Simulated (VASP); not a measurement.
# TmSb: structure and properties in VASP, part 3 of 9

Wanted: the relaxed cell of TmSb and its properties. The start is a cell from a database of measured crystal structures.

VASP 6.6.1, plane waves and PAW; the level of theory is named at each step.

Still holding for the runs below: The cell holds one magnetic atom, so no antiferromagnetic order fits into it. The k-mesh is coarse for a metal. DFT+U on an f shell has many metastable occupations, and no search among them was made.

So far, moment of the cell, from the last line of the log (μB): step 2 (full relaxation (LDA + U)) 1.64.

The database entry behind the starting cell differs from later determinations by our own check (an axis about 0.4 % long against later determinations), so it need not match the best structure at ambient conditions.

### Step 3. Second relaxation (continued)

Level of this step: LDA, DFT+U (Tm f 7 eV), spin-polarised from a ferromagnetic start (one magnetic atom a cell); plane waves and PAW (Tm, Sb) (VASP).

Little changed from the start: no atom moved by 0.005 Å and no cell edge by 0.1 %.

This step gave:

| Quantity | Value |
| --- | --- |
| free energy (TOTEN) | -8.232 eV |
| Fermi energy | 4.017 eV |
| pressure | 0.01693 GPa |
| SCF cycles over all ionic steps | 205 |

It ends with forces that vanish by symmetry and a pressure of 0.02 GPa. The volume moved by only 0.13 %, so the volume is settled.

### Step 4. Density, ELF and potential (LDA + U)

A single point on the relaxed cell gives a clean self-consistent state, with density, ELF and potential written out.

INCAR

```
SYSTEM = TmSb
PREC = Accurate
ENCUT = 450
EDIFF = 1E-06
NELM = 150
ISMEAR = 0
SIGMA = 0.05
LREAL = .FALSE.
ALGO = Normal
GGA = CA
NBANDS = 21
ISPIN = 2
MAGMOM = 2 0
LDAU = .TRUE.
LDAUTYPE = 2
LDAUL = 3 -1
LDAUU = 7 0
LDAUJ = 0 0
LDAUPRINT = 1
LASPH = .TRUE.
LMAXMIX = 6
AMIX = 0.2
BMIX = 1E-04
AMIX_MAG = 0.8
BMIX_MAG = 1E-04
LORBIT = 11
LWAVE = .FALSE.
LCHARG = .TRUE.
ISIF = 2
LELF = .TRUE.
LVHAR = .TRUE.
```

POSCAR

```
TmSb
1.0
    0.0000000000      3.0364002567      3.0364002567
    3.0364002567      0.0000000000      3.0364002567
    3.0364002567      3.0364002567      0.0000000000
Tm Sb
1 1
Direct
    0.5000000000      0.5000000000      0.5000000000
    0.0000000000      0.0000000000      0.0000000000
```

KPOINTS

```
Automatic mesh
0
Gamma
6 6 6
0 0 0
```

PAW data sets: Tm and Sb (PBE family, release 64).

Run with:

```bash
mpirun -np 2 vasp_std
```

The log of the run:

```text
[banner, memory and clock lines left out]
running    2 mpi-ranks, on    1 nodes
 distrk:  each k-point on    2 cores,    1 groups
 distr:  one band on    1 cores,    2 groups

 POSCAR found type information on POSCAR TmSb
 POSCAR found :  2 types and       2 ions
 [... a notice as in an earlier step ...]

 LDA part: xc-table for (Slater(with rela. corr.)+CA(PZ))
 , standard interpolation
|                                                                             |
|           W    W    AA    RRRRR   N    N  II  N    N   GGGG   !!!           |
|           W    W   A  A   R    R  NN   N  II  NN   N  G    G  !!!           |
|           W    W  A    A  R    R  N N  N  II  N N  N  G       !!!           |
|           W WW W  AAAAAA  RRRRR   N  N N  II  N  N N  G  GGG   !            |
|           WW  WW  A    A  R   R   N   NN  II  N   NN  G    G                |
|           W    W  A    A  R    R  N    N  II  N    N   GGGG   !!!           |
|                                                                             |
|     The number of bands has been changed from the values supplied in        |
|     The orbitals not found in the WAVECAR file will be initialized with     |
|     random numbers, which is usually adequate. For correlated               |
|     calculations, however, you should redo the groundstate calculation.     |
|     I found NBANDS = 21. Now, NBANDS = 22.                                  |
|                                                                             |

 POSCAR, INCAR and KPOINTS ok, starting setup
 FFT: planning ... GRIDC
 FFT: planning ... GRID_SOFT
 FFT: planning ... GRID
 WAVECAR not read
 entering main loop
       N       E                     dE             d eps       ncg     rms          rms(c)
DAV:   1     0.163944858424E+03    0.16394E+03   -0.87805E+03  1968   0.647E+03
DAV:   2     0.214284143586E+02   -0.14252E+03   -0.13627E+03  1916   0.750E+02
DAV:   3    -0.253314648986E+01   -0.23962E+02   -0.23580E+02  1882   0.132E+02
DAV:   4    -0.684332617327E+01   -0.43102E+01   -0.42594E+01  2554   0.478E+01
DAV:   5    -0.754745529870E+01   -0.70413E+00   -0.69680E+00  2180   0.169E+01    0.266E+01
DAV:   6    -0.111345913311E+02   -0.35871E+01   -0.64566E+01  1800   0.176E+02    0.513E+01
DAV:   7    -0.807021157934E+01    0.30644E+01   -0.92153E+00  2102   0.804E+01    0.265E+01
DAV:   8    -0.828560311139E+01   -0.21539E+00   -0.42678E+00  2556   0.729E+01    0.233E+01
DAV:   9    -0.728903455915E+01    0.99657E+00   -0.34281E+00  2008   0.150E+02    0.192E+01
DAV:  10    -0.783652505771E+01   -0.54749E+00   -0.13047E+00  2186   0.138E+01    0.171E+01
DAV:  11    -0.815152885435E+01   -0.31500E+00   -0.17457E+00  2208   0.281E+01    0.164E+01
DAV:  12    -0.813408146445E+01    0.17447E-01   -0.34051E-01  2146   0.135E+01    0.834E+00
DAV:  13    -0.820642226871E+01   -0.72341E-01   -0.42572E-02  2370   0.611E+00    0.574E+00
DAV:  14    -0.824736821822E+01   -0.40946E-01   -0.17027E-01  2204   0.126E+01    0.337E+00
DAV:  15    -0.823814343078E+01    0.92248E-02   -0.58662E-01  2270   0.173E+01    0.459E+00
DAV:  16    -0.823649017121E+01    0.16533E-02   -0.62077E-02  2448   0.562E+00    0.424E+00
DAV:  17    -0.823186515793E+01    0.46250E-02   -0.90823E-03  2618   0.150E+00    0.402E+00
DAV:  18    -0.823584890919E+01   -0.39838E-02   -0.29657E-03  2508   0.630E-01    0.433E+00
DAV:  19    -0.823105396937E+01    0.47949E-02   -0.15213E-02  1848   0.355E+00    0.263E+00
DAV:  20    -0.823093781140E+01    0.11616E-03   -0.68505E-03  2312   0.242E+00    0.174E+00
DAV:  21    -0.823197198675E+01   -0.10342E-02   -0.23141E-03  2504   0.131E+00    0.621E-01
DAV:  22    -0.823180910131E+01    0.16289E-03   -0.10759E-03  2470   0.652E-01    0.379E-01
DAV:  23    -0.823186766116E+01   -0.58560E-04   -0.20178E-04  2432   0.134E-01    0.375E-01
DAV:  24    -0.823180296679E+01    0.64694E-04   -0.12582E-04  2026   0.298E-01    0.317E-01
DAV:  25    -0.823176835024E+01    0.34617E-04   -0.14973E-04  2494   0.184E-01    0.338E-01
DAV:  26    -0.823178268397E+01   -0.14334E-04   -0.24122E-05  2174   0.746E-02    0.211E-01
DAV:  27    -0.823178492340E+01   -0.22394E-05   -0.22969E-06  1498   0.274E-02    0.164E-01
DAV:  28    -0.823178719976E+01   -0.22764E-05   -0.18972E-05  2266   0.141E-01    0.270E-02
DAV:  29    -0.823178786235E+01   -0.66258E-06   -0.40994E-06  1716   0.418E-02
   1 F= -.82317879E+01 E0= -.82185428E+01  d E =-.264901E-01  mag=     1.6404
```

Wall time 64 s (2 MPI ranks of Intel Xeon Platinum 8488C (Sapphire Rapids), shared host); peak memory 0.3 GiB; 2.1 min of CPU time.

OUTCAR, selected parts (step 4):

```text
  LATTYP: Found a face centered cubic cell.
 ALAT       =     6.0728005134

The static configuration has the point symmetry O_h .

 Found     16 irreducible k-points:

   k-points           NKPTS =     16   k-points in BZ     NKDIM =     16   number of bands    NBANDS=     22

   NELECT =      28.0000    total number of electrons

atom =   1  type =  1  l = 3

 onsite density matrix

spin component  1

  0.9962  0.0000  0.0005 -0.0000 -0.0000 -0.0000  0.0000
  0.0000  0.9948 -0.0000 -0.0000 -0.0000  0.0000  0.0000
  0.0005 -0.0000  0.9959  0.0000 -0.0000  0.0000  0.0000
 -0.0000 -0.0000  0.0000  0.9966  0.0000  0.0000  0.0000
 -0.0000 -0.0000 -0.0000  0.0000  0.9959 -0.0000 -0.0005
 -0.0000  0.0000  0.0000  0.0000 -0.0000  0.9956 -0.0000
  0.0000  0.0000  0.0000  0.0000 -0.0005 -0.0000  0.9962

spin component  2

  0.6804 -0.0000 -0.2428  0.0000  0.0000  0.0000 -0.0000
 -0.0000  0.9932 -0.0000 -0.0000 -0.0000  0.0000  0.0000
 -0.2428 -0.0000  0.8057  0.0000 -0.0000  0.0000  0.0000
  0.0000 -0.0000  0.0000  0.4923  0.0000 -0.0000 -0.0000
  0.0000 -0.0000 -0.0000  0.0000  0.8057  0.0000  0.2428
  0.0000  0.0000  0.0000 -0.0000  0.0000  0.9938 -0.0000
 -0.0000  0.0000  0.0000 -0.0000  0.2428 -0.0000  0.6804

 occupancies and eigenvectors

  o =  0.4923  v =  0.0000  0.0000  0.0000  0.0000  0.0000  0.0000  0.0000  0.0001 -0.0000  0.0001  0.0111  0.6123 -0.0000 -0.7905      0.0000  0.0000  0.0000  0.0000  0.0000  0.0000  0.0000  0.0000  0.0000  0.0000  0.0000  0.0000  0.0000  0.0000
  o =  0.4923  v =  0.0000  0.0000  0.0000  0.0000  0.0000  0.0000  0.0000  0.7906  0.0000  0.6124 -0.0003 -0.0001 -0.0000  0.0001      0.0000  0.0000  0.0000  0.0000  0.0000  0.0000  0.0000  0.0000  0.0000  0.0000  0.0000  0.0000  0.0000  0.0000
  o =  0.4923  v =  0.0000  0.0000  0.0000  0.0000  0.0000  0.0000  0.0000  0.0003 -0.0000  0.0002  0.9999 -0.0068  0.0000  0.0088      0.0000  0.0000  0.0000  0.0000  0.0000  0.0000  0.0000  0.0000  0.0000  0.0000  0.0000  0.0000  0.0000  0.0000
  o =  0.9932  v =  0.0000  0.0000  0.0000  0.0000  0.0000  0.0000  0.0000  0.0000  1.0000 -0.0000  0.0000 -0.0000  0.0000 -0.0000      0.0000  0.0000  0.0000  0.0000  0.0000  0.0000  0.0000  0.0000  0.0000  0.0000  0.0000  0.0000  0.0000  0.0000
  o =  0.9938  v =  0.0000  0.0000  0.0000  0.0000  0.0000  0.0000  0.0000  0.6124 -0.0000 -0.7906  0.0000  0.0000  0.0000 -0.0000      0.0000  0.0000  0.0000  0.0000  0.0000  0.0000  0.0000  0.0000  0.0000  0.0000  0.0000  0.0000  0.0000  0.0000
  o =  0.9938  v =  0.0000  0.0000  0.0000  0.0000  0.0000  0.0000  0.0000  0.0000 -0.0000  0.0000 -0.0000 -0.7906 -0.0011 -0.6124      0.0000  0.0000  0.0000  0.0000  0.0000  0.0000  0.0000  0.0000  0.0000  0.0000  0.0000  0.0000  0.0000  0.0000
  o =  0.9938  v =  0.0000  0.0000  0.0000  0.0000  0.0000  0.0000  0.0000  0.0000  0.0000 -0.0000 -0.0000  0.0009 -1.0000  0.0007      0.0000  0.0000  0.0000  0.0000  0.0000  0.0000  0.0000  0.0000  0.0000  0.0000  0.0000  0.0000  0.0000  0.0000
  o =  0.9948  v =  0.0000  1.0000 -0.0000 -0.0000  0.0000  0.0000 -0.0000  0.0000  0.0000  0.0000  0.0000  0.0000  0.0000  0.0000      0.0000  0.0000  0.0000  0.0000  0.0000  0.0000  0.0000  0.0000  0.0000  0.0000  0.0000  0.0000  0.0000  0.0000
  o =  0.9956  v = -0.0008  0.0000  0.0010 -0.0000 -0.4109 -0.8543 -0.3183  0.0000  0.0000  0.0000  0.0000  0.0000  0.0000  0.0000      0.0000  0.0000  0.0000  0.0000  0.0000  0.0000  0.0000  0.0000  0.0000  0.0000  0.0000  0.0000  0.0000  0.0000
  o =  0.9956  v =  0.6124 -0.0000 -0.7906 -0.0000 -0.0027  0.0006 -0.0021  0.0000  0.0000  0.0000  0.0000  0.0000  0.0000  0.0000      0.0000  0.0000  0.0000  0.0000  0.0000  0.0000  0.0000  0.0000  0.0000  0.0000  0.0000  0.0000  0.0000  0.0000
  o =  0.9956  v =  0.0020 -0.0000 -0.0026 -0.0000  0.6754 -0.5198  0.5231  0.0000  0.0000  0.0000  0.0000  0.0000  0.0000  0.0000      0.0000  0.0000  0.0000  0.0000  0.0000  0.0000  0.0000  0.0000  0.0000  0.0000  0.0000  0.0000  0.0000  0.0000
  o =  0.9966  v =  0.7906  0.0000  0.6124 -0.0000 -0.0000 -0.0000  0.0000  0.0000  0.0000  0.0000  0.0000  0.0000  0.0000  0.0000      0.0000  0.0000  0.0000  0.0000  0.0000  0.0000  0.0000  0.0000  0.0000  0.0000  0.0000  0.0000  0.0000  0.0000
  o =  0.9966  v = -0.0000  0.0000  0.0000  0.1179 -0.6081  0.0000  0.7851  0.0000  0.0000  0.0000  0.0000  0.0000  0.0000  0.0000      0.0000  0.0000  0.0000  0.0000  0.0000  0.0000  0.0000  0.0000  0.0000  0.0000  0.0000  0.0000  0.0000  0.0000
  o =  0.9966  v = -0.0000 -0.0000  0.0000 -0.9930 -0.0722  0.0000  0.0932  0.0000  0.0000  0.0000  0.0000  0.0000  0.0000  0.0000      0.0000  0.0000  0.0000  0.0000  0.0000  0.0000  0.0000  0.0000  0.0000  0.0000  0.0000  0.0000  0.0000  0.0000

 E-fermi :   4.0173

 spin component 1
 k-point     1 :       0.0000    0.0000    0.0000
  band No.  band energies     occupation
    ...
      8      -0.9808      1.00000
      9      -0.3695      1.00000
     10      -0.3695      1.00000
     11      -0.3695      1.00000
     12      -0.2246      1.00000
     13       5.4929      0.00000
     14       5.4929      0.00000
     15       5.4929      0.00000
     16       6.3125      0.00000
     17       6.3125      0.00000
    ...

 k-point     2 :       0.1667    0.0000    0.0000
  band No.  band energies     occupation
    ...
      9      -0.3763      1.00000
     10      -0.3763      1.00000
     11      -0.3691      1.00000
     12      -0.2196      1.00000
     13       3.4360      1.00000
     14       4.3621      0.00000
     15       4.3621      0.00000
     16       6.7480      0.00000
     17       6.7776      0.00000
     18       6.7776      0.00000
    ...

 k-point     3 :       0.3333    0.0000    0.0000
  band No.  band energies     occupation
    ...
     11      -0.3683      1.00000
     12      -0.2094      1.00000
     13       1.1749      1.00000
     14       3.3273      1.00000
     15       3.3273      1.00000
     16       7.1704      0.00000
     17       7.7581      0.00000
     18       7.7581      0.00000
     19      10.3591      0.00000
     20      10.8647      0.00000
    ...

 k-point     4 :       0.5000    0.0000    0.0000
  band No.  band energies     occupation
    ...
     11      -0.3679      1.00000
     12      -0.2025      1.00000
     13       0.0685      1.00000
     14       2.9621      1.00000
     15       2.9621      1.00000
     16       8.2031      0.00000
     17       8.5232      0.00000
     18       8.6148      0.00000
     19       8.6148      0.00000
     20      11.0352      0.00000
    ...

  Total        0.0072473      0.0072473      0.0072473      0.0000000      0.0000000     -0.0000000
  in kB        0.2073858      0.2073858      0.2073858      0.0000000      0.0000000     -0.0000000
  external PRESSURE =       0.2073858 kB  Pullay stress =       0.0000000 kB

  energy-cutoff  :      450.00
  volume of cell :       55.99
      direct lattice vectors                 reciprocal lattice vectors
     0.000000000  3.036400257  3.036400257    -0.164668673  0.164668673  0.164668673
     3.036400257  0.000000000  3.036400257     0.164668673 -0.164668673  0.164668673
     3.036400257  3.036400257  0.000000000     0.164668673  0.164668673 -0.164668673

 POSITION                                       TOTAL-FORCE (eV/Angst)
 -----------------------------------------------------------------------------------
      3.03640      3.03640      3.03640        -0.000000     -0.000000      0.000000
      0.00000      0.00000      0.00000         0.000000      0.000000     -0.000000
 -----------------------------------------------------------------------------------
    total drift:                                0.000000     -0.000000      0.000000

  FREE ENERGIE OF THE ION-ELECTRON SYSTEM (eV)
  ---------------------------------------------------
  free  energy   TOTEN  =        -8.2317878623 eV

  energy  without entropy=       -8.2052978031  energy(sigma->0) =       -8.21854283

 total charge
# of ion       s       p       d       f       tot
--------------------------------------------------
    1        2.128   5.957   0.479  12.415  20.978
    2        1.141   1.446   0.012   0.000   2.599
--------------------------------------------------
tot          3.269   7.404   0.490  12.415  23.578

[... 6 parts as in an earlier step ...]

[... 9 further parts left out ...]
```

With spin, VASP writes an ELF for each channel.

Numbers from this step:

* SCF cycles: 29
* bands: 22
* pressure: 0.02074 GPa
* moment of the cell, from the last line of the log: 1.640 μB

Valence electrons inside each PAW sphere by angular momentum. Sphere charges, by row:

```tsv
atom	s (e)	p (e)	d (e)	f (e)	tot (e)
Tm1	2.128	5.957	0.479	12.41	20.98
Sb2	1.141	1.446	0.012	0	2.599
```

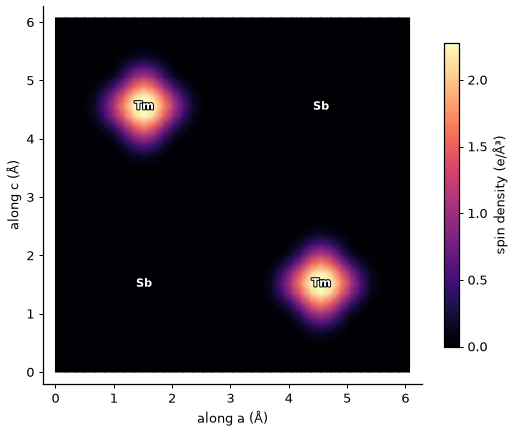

Spin density in the ac plane of the conventional cell at fractional y = 0.000, with atoms of Tm and Sb within 0.2 Å of it. The map starts off the cell's origin, so that atoms lie inside it.

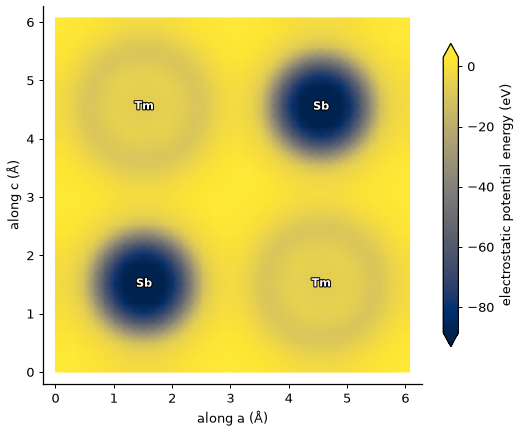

Electrostatic potential energy in the ac plane of the conventional cell at fractional y = 0.000, with atoms of Tm and Sb within 0.2 Å of it. With pseudopotentials it is smooth inside the atoms' cores, unlike the true potential. The map starts off the cell's origin, so that atoms lie inside it.

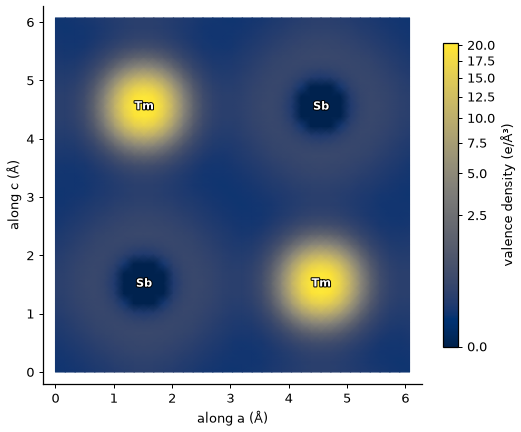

Valence density in the ac plane of the conventional cell at fractional y = 0.000, with atoms of Tm and Sb within 0.2 Å of it. It is the smooth field of the valence electrons, not physical close to the nuclei. The map starts off the cell's origin, so that atoms lie inside it. The colour scale is stretched toward low values.

In this run the pressure is 0.02 GPa, small enough to go on.

[end of part 3 of 9]

[Lines on the potential files, build, host, timing and source positions are cut from VASP's logs without a mark.]

[Logs are printed without paths, hosts, clocks, repeated set-up lines and the standing remarks that a program may print on its own settings, such as how far it seeks lower states.]

[Hosts, paths, dates, database ids (printed as entryN), source tags and the programs' standing remarks are cut or masked in the printed files.]

[A measured line is paired with the nearest computed mode of its activity, which favours agreement.]

[In band tables of VASP the shares of atoms and orbitals are scaled to a sum of 1 inside the atoms' spheres.]
